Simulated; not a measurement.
## Run report: TaN, geometry relaxation (part 1 of 2)

TaN (2 atoms in the cell), computed with DFT PBE, scalar-relativistic, plane waves, PAW, no spin polarisation.

The structure derives from an entry of the Crystallography Open Database. It belongs to a series of runs on one base structure; here: relaxed again at 50 GPa on a finer mesh. Figures and captions count atoms from 1; the log counts them from 0 in places.

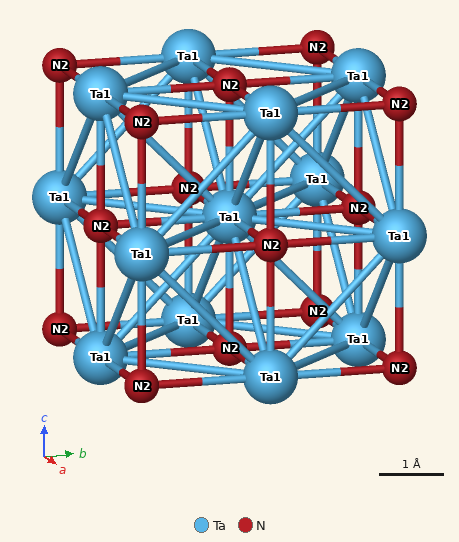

The input geometry (ball-and-stick view of the cell 4 times as large as that of the calculation, set on its symmetry axes, seen slightly off an axis; atoms are numbered from 1 in the order of the input).

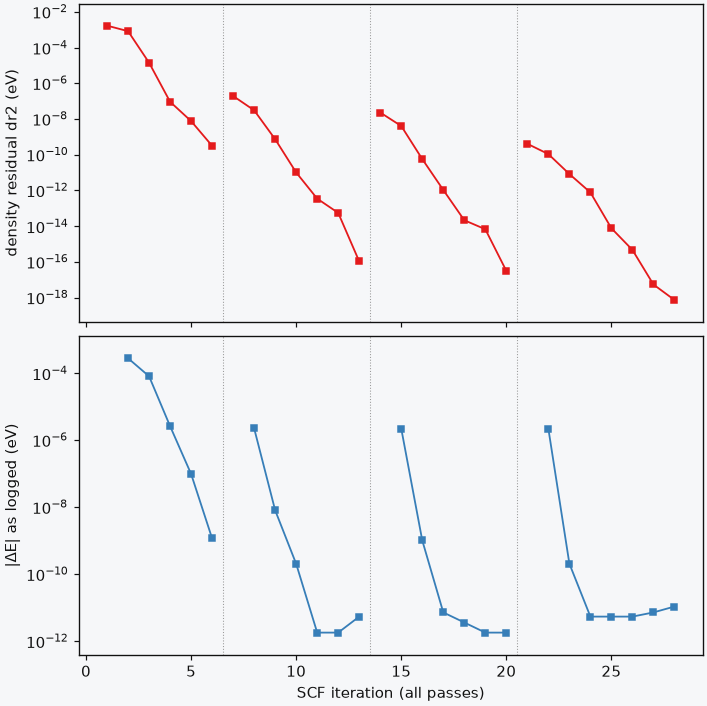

Convergence of the self-consistent field: density residual dr2 and size of the energy change against the SCF iteration. The dotted lines part the SCF passes of the relaxation: geometry steps, rejected trials and re-solves on a re-selected basis. The passes take 6, 7, 7 and 8 iterations.

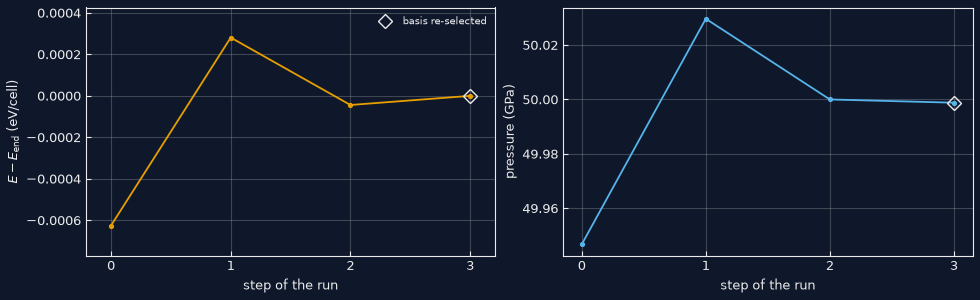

Progress of the relaxation, step by step (the first geometry is step 0 here and step 1 in the log). The energy rises by 0.6 meV per cell of the calculation in 2 geometry steps. With the target pressure of 50 GPa, the enthalpy E + pV changes by next to nothing (0.0 meV per cell of the calculation). All forces vanish by symmetry, so only the cell relaxes. Pressure: 49.95 GPa at the start and 50.00 GPa at the end. No atom moves by more than 0.005 Å. The lattice vectors keep their values. The space group stays Fm-3m (No. 225). A last SCF at the same geometry on a re-selected plane-wave basis shifts the energy by +0.0 meV per cell of the calculation.

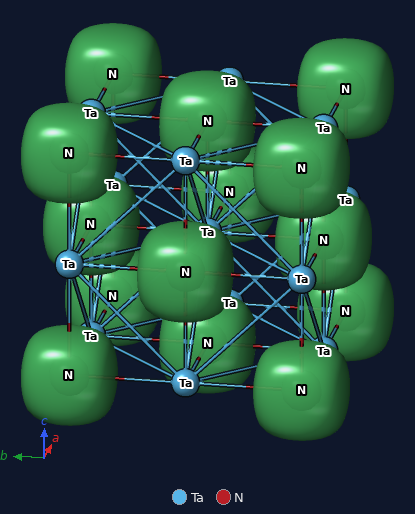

Isosurface of the ELF at 0.55 (green), seen at an oblique angle. Core shells and regions of very low density are left out. Sticks mark near contacts. The outline is the cell set on symmetry axes. Values along the shortest contacts: Ta–N (2.12 Å): the ELF peaks at about 0.80 in the valence shell of N, 0.6 Å from its nucleus, and drops to about 0.15 between the two atoms (no shared pair; the contact is polar). Ta–Ta (3.00 Å): the ELF is about 0.20 at the midpoint; no localised pair between them. In a PAW calculation such maps are meaningful between the atoms, not at the nuclei.

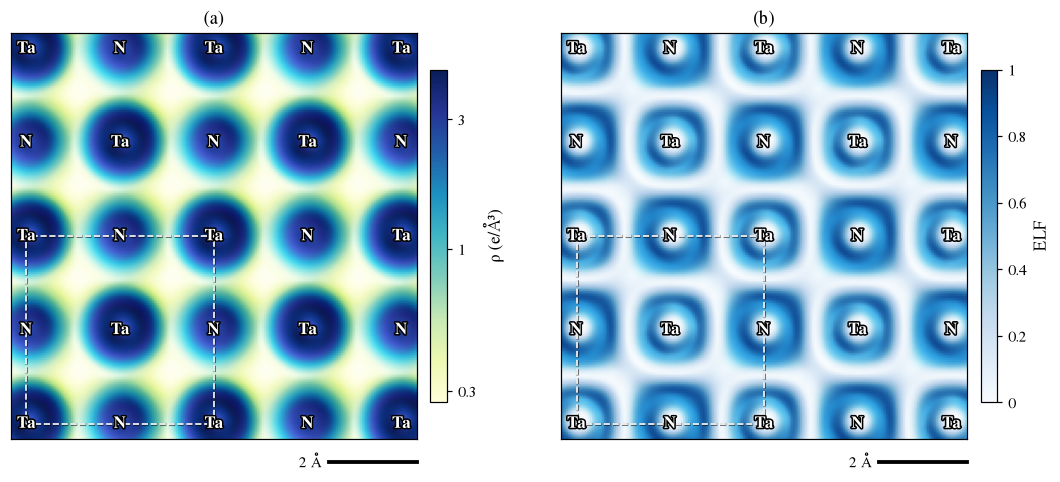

(a) valence pseudo-density; (b) ELF on the (010) plane of the conventional cell. The section cuts through Ta and N sites. Ta–N (2.12 Å): ρ at the midpoint is about 0.64 e/Å³; the ELF peaks at about 0.80 in the valence shell of N, 0.6 Å from its nucleus, and drops to about 0.15 between the two atoms (a polar contact without a shared pair, in a metal). Ta–Ta (3.00 Å): ρ is about 0.27 e/Å³ halfway; the ELF is about 0.20 at the midpoint; no localised pair between them. Away from the nuclei the density in this plane falls to 0.27 e/Å³ at its lowest. The strong features right at Ta lie inside the PAW spheres (semicore, d or f shells) and say nothing about bonding.

The input and output of the run follow.

Input:
```yaml
crystal:
  lattice:
    - [0.0, 2.1243669601, 2.1243669601]
    - [2.1243669601, 0.0, 2.1243669601]
    - [2.1243669601, 2.1243669601, 0.0]
  atoms:
    - { symbol: Ta, position: [0.5, 0.5, 0.5] }
    - { symbol: "N", position: [0.0, 0.0, 0.0] }
basis:
  ecutwfc: 420
kpoints:
  mp_grid: { grid: [18, 18, 18] }
hamiltonian:
  xc: pbe
scf:
  occupations: { method: fermi_dirac, width: 0.15 }
output:
  forces: true
  stress: true
  eigenvalues: true
  write_density: true
  write_potential: true
  elf: true
  volumetric_format: npy
relax:
  adjacent_minimum: "off"
  f_tol: 0.001
  max_steps: 60
  cell: { stress_tol: 0.02, p_target: 50.0 }
```

Launch command:
```bash
dft run input.yaml --threads 1 --pin off --max-ram 3072MiB --backend cpu --events-out ev --progress --plain --runs-dir out
```

Output:
```
Engine: dft, aarch64-unknown-linux-gnu
Pseudopotentials: kind: paw
Pseudopotential: Ta, paw, valence charge 13, recommended cutoff 420 eV (normal), Ta.paw
Pseudopotential: N, paw, valence charge 5, recommended cutoff 420 eV (normal), N.paw
Functional definition: PBE
  parameter kappa = 0.804
  parameter beta = 0.06672455060314922
  exchange = pbe_x(kappa = kappa, mu = beta*pi^2/3)
  correlation = pbe_c(beta = beta)
Crystal: 2 atoms, lattice volume = 19.174 Å³
Basis set: ecut = 420 eV, 339 PW (Γ), exchange–correlation on 48×48×48 points (8 copies of the dense FFT grid, shifted against one another)
Bands: 13, of which v1, the nominal top of the filled ones, is band 9 counted from 1 (8 counted from 0)
Symmetry: 48 space group operations
Space group: Fm-3m (ITA 225), of the structure as read, at distance tolerance 2.7e-5 Å
k-points: 195 of 5832
Non-local potential: Ta, projectors of the file, l = 0: 3, l = 1: 2, l = 2: 2, l = 3: 1
Non-local potential: N, projectors of the file, l = 0: 2, l = 1: 2, l = 2: 1
PAW form: soft (Blöchl's): semilocal exchange-correlation on the pseudo side does not see the compensation charge
PAW one-centre angular grid: Ta, 590 points (default); XC on 64 Gauss nodes
PAW one-centre angular grid: N, 110 points (default); XC on 64 Gauss nodes
Initial density: superposition of atomic densities (neutral atoms: chi_scale 0, normalization atom), corrected by the library's trained network
Initial wavefunctions: pseudopotential atomic-orbital guess
Functional: x = pbe(κ = 0.804, μ = 0.2195149727645171), c = pbe(β = 0.06672455060314922)
SCF iter   1: F=—  HF=-10317.614867 eV  |F-HF|=—  |Δ(HF+E_count)|=         —  Δρ=2.99e-3  dr2=1.68e-3  ethr=1.77e-3  ⟨swp⟩=5.3  Hψ=29747  notcnv=0  defer=83
automatic band count: the SCF goes on with 17 bands, as 13 were too few: the levels above may hold too much charge
preconditioner: auto → none  [metal: Δε(μ)=0.007 eV  Ē_g=16.899 eV  σ=0.150 eV  W_gap=0.01  n_scr=8 (ndim 8)  ℏωp=26.8 eV  f_vac=0.000  D(μ)=0.71/eV (n_scr^D=8)  sad-step TF]
SCF iter   2: F=—  HF=-10317.614591 eV  |F-HF|=—  |Δ(HF+E_count)|=   2.77e-4  Δρ=2.01e-3  dr2=8.22e-4  ethr=9.32e-6  ⟨swp⟩=1.2  Hψ=4968  notcnv=0  defer=80
SCF iter   3: F=—  HF=-10317.614511 eV  |F-HF|=—  |Δ(HF+E_count)|=   8.03e-5  Δρ=3.20e-4  dr2=1.41e-5  ethr=4.56e-6  ⟨swp⟩=2.1  Hψ=3974  notcnv=0  defer=80
SCF iter   4: F=—  HF=-10317.614508 eV  |F-HF|=—  |Δ(HF+E_count)|=   2.61e-6  Δρ=3.19e-5  dr2=9.17e-8  ethr=7.85e-8  ⟨swp⟩=2.2  Hψ=3799  notcnv=0  defer=80
iter 5 did not close the SCF: its close was put off for the readings that it lacked (scf_convergence_deferred on its scf_iter line)
SCF iter   5: F=-10317.614508 eV  HF=-10317.614508 eV  |F-HF|=4.39e-9  |Δ(HF+E_count)|=   9.79e-8  Δρ=8.78e-6  dr2=7.59e-9  ethr=5.10e-10  ⟨swp⟩=2.2  Hψ=4549  notcnv=0  defer=80
SCF iter   6: F=-10317.614508 eV  HF=-10317.614508 eV  |F-HF|=2.15e-10  |Δ(HF+E_count)|=   1.17e-9  Δρ=1.68e-6  dr2=3.13e-10  ethr=4.22e-11  ⟨swp⟩=8.6  Hψ=16605  notcnv=0
SCF 1 converged in 6 iterations: F = -10317.614508 eV  dr2 = 3.13e-10
  greatest PAW one-centre occupation: 0.999 electrons in one spin orbital (limit 2), on the Ta atom at site 0 (counted from 0), in its partial waves of l = 0
relax step   1: F+E_penalty+E_count = -10317.61450819 eV  Δ(F+E_penalty+E_count) = +0.000e0 eV  max|allowed force component| = 6.232e-29 eV/Å  Δτ_max = 0.0000 Å  P = +49.947 GPa  Ω = 19.174 Å³  (6 SCF iters, dr2 threshold 1.00e-7 eV, accepted)
Crystal: 2 atoms, lattice volume = 19.171 Å³
Bands: 17, of which v1, the nominal top of the filled ones, is band 9 counted from 1 (8 counted from 0)
Initial density: handed on by an earlier stage of this run
Initial wavefunctions: those handed on with the density
iter 1 solved again at ethr=1.11e-9 eV; its pass at ethr=3.10e-3 eV (dr2=2.00e-7 eV) is discarded
SCF iter   1: F=—  HF=-10317.613605 eV  |F-HF|=—  |Δ(HF+E_count)|=         —  Δρ=3.26e-5  dr2=1.93e-7  ethr=1.11e-9  ⟨swp⟩=2.4  Hψ=17649  notcnv=0
preconditioner: auto → none  [metal: Δε(μ)=0.010 eV  Ē_g=16.918 eV  σ=0.150 eV  W_gap=0.02  n_scr=8 (ndim 8)  ℏωp=26.8 eV  f_vac=0.000  D(μ)=0.70/eV (n_scr^D=8)]
SCF iter   2: F=—  HF=-10317.613602 eV  |F-HF|=—  |Δ(HF+E_count)|=   2.24e-6  Δρ=1.20e-5  dr2=3.05e-8  ethr=1.07e-9  ⟨swp⟩=1.0  Hψ=3318  notcnv=0
iter 3 did not close the SCF: its close was put off for the readings that it lacked (scf_convergence_deferred on its scf_iter line)
SCF iter   3: F=-10317.613602 eV  HF=-10317.613602 eV  |F-HF|=5.17e-10  |Δ(HF+E_count)|=   8.07e-9  Δρ=1.95e-6  dr2=7.34e-10  ethr=1.69e-10  ⟨swp⟩=1.0  Hψ=3318  notcnv=0
iter 4 did not close the SCF: its close was put off for the readings that it lacked (scf_convergence_deferred on its scf_iter line)
SCF iter   4: F=-10317.613602 eV  HF=-10317.613602 eV  |F-HF|=3.64e-12  |Δ(HF+E_count)|=  2.04e-10  Δρ=2.68e-7  dr2=1.01e-11  ethr=4.08e-12  ⟨swp⟩=1.5  Hψ=3522  notcnv=0
iter 5 did not close the SCF: its close was put off for the readings that it lacked (scf_convergence_deferred on its scf_iter line)
SCF iter   5: F=-10317.613602 eV  HF=-10317.613602 eV  |F-HF|=5.46e-12  |Δ(HF+E_count)|=  1.82e-12  Δρ=5.40e-8  dr2=3.46e-13  ethr=1.00e-12  ⟨swp⟩=1.1  Hψ=3326  notcnv=0
iter 6 did not close the SCF: its close was put off for the readings that it lacked (scf_convergence_deferred on its scf_iter line)
SCF iter   6: F=-10317.613602 eV  HF=-10317.613602 eV  |F-HF|=7.28e-12  |Δ(HF+E_count)|=  1.82e-12  Δρ=1.59e-8  dr2=5.51e-14  ethr=1.00e-12  ⟨swp⟩=1.0  Hψ=3315  notcnv=0
SCF iter   7: F=-10317.613602 eV  HF=-10317.613602 eV  |F-HF|=1.09e-11  |Δ(HF+E_count)|=  5.46e-12  Δρ=9.68e-10  dr2=1.06e-16  ethr=1.00e-12  ⟨swp⟩=3.0  Hψ=10163  notcnv=0
SCF 2 converged in 7 iterations: F = -10317.613602 eV  dr2 = 1.06e-16
```

Time and hardware: the PBE cell relaxation behind this (2 atoms in its input) took 19 s of wall time on one thread of Arm Neoverse V1, with a peak memory of 0.35 GiB. The host was shared with other jobs. The program was a development build.
